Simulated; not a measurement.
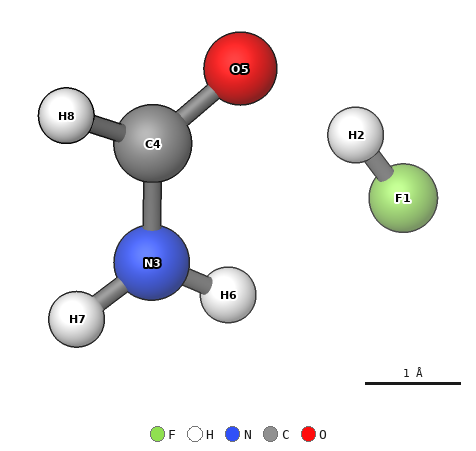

Fig. 1: The structure as given in the input (ball-and-stick view, seen at a tilt; atoms are numbered from 1 in the order of the input). Bond lengths as drawn: C–H 1.10 Å, C–N 1.33 Å, C–O 1.22 Å, F–H 0.96 Å and H–N 1.00 to 1.01 Å.

Single-point calculation of CH$_{4}$FNO

CH$_{4}$FNO, SMILES F.NC=O, computed with RKS B3LYP-D4/def2-TZVPPD.

The geometry: rigid move from PBE0-D4/def2-TZVP.

## Input file
```yaml
crystal:
  periodic: [false, false, false]
  atoms:
    - {symbol: F, position_ang: [-0.146144, -0.700121, -2.097605]}
    - {symbol: H, position_ang: [0.300112, 0.025835, -1.646689]}
    - {symbol: N, position_ang: [-0.439983, -0.422875, 0.790973]}
    - {symbol: C, position_ang: [0.352421, 0.637579, 0.626805]}
    - {symbol: O, position_ang: [0.804996, 1.010752, -0.446753]}
    - {symbol: H, position_ang: [-0.696825, -0.971610, -0.020494]}
    - {symbol: H, position_ang: [-0.778131, -0.675997, 1.701006]}
    - {symbol: H, position_ang: [0.584420, 1.179688, 1.555618]}
basis:
  gaussian: {orbitals: "def2-TZVPPD.json"}
hamiltonian: {xc: {name: B3LYP}, dispersion: d4}
```

Command:
```bash
dft run in.yaml --threads 4 --pin off --events-out ev --progress --plain --max-ram 9574MiB
```

## Log
```
Functional definition: B3LYP
  name "B3LYP"
  cite "Stephens, Devlin, Chabalowski & Frisch, J. Phys. Chem. 98, 11623 (1994) doi:10.1021/j100096a001"
  cite "Becke, Phys. Rev. A 38, 3098 (1988) doi:10.1103/PhysRevA.38.3098"
  cite "Lee, Yang & Parr, Phys. Rev. B 37, 785 (1988) doi:10.1103/PhysRevB.37.785"
  cite "Vosko, Wilk & Nusair, Can. J. Phys. 58, 1200 (1980) doi:10.1139/p80-159"
  parameter a0 = 0.2
  parameter ax = 0.72
  parameter ac = 0.81
  exchange = (1 - a0 - ax)*slater_x + ax*b88_x + a0*exact_x
  correlation = (1 - ac)*vwn_rpa_c + ac*lyp_c
970 factors; their error is unknown
mean field evaluation 1: about -7352.7334 eV, gradient 6.9e1 eV
mean field evaluation 2: about -7342.8025 eV, gradient 1.0e2 eV
mean field evaluation 4: about -7360.3374 eV, gradient 7.3e0 eV
mean field evaluation 8: about -7360.4359 eV, gradient 4.2e-1 eV
mean field evaluation 16: about -7360.4362 eV, gradient 3.5e-5 eV
mean field -7360.43615389 eV, -270.4910395727 hartree, gradient 3.5e-5 eV, S^2 0.000000; 0 other end points of the search recorded, 0 dependent functions left out
reference -7360.43641963 eV, -270.4910493384 hartree; 17, 17 occupied and 205, 205 virtual orbitals, 970 factors
Total energy: -7360.58388290 eV, -270.4964685136 hartree
```

## Results in brief

| quantity | value |
| --- | --- |
| outcome | converged |
| total energy | −7360.5839 eV |
| mean-field energy | −7360.4364 eV |
| dispersion energy | −0.1475 eV |
| SCF solution under orbital rotations | stable |
| hardware | 4 threads of Arm Neoverse V2, 23 GiB of memory available, shared host |
| wall time | 1.8 s (CPU time 6.3 s) |
| peak memory | 0.44 GiB |
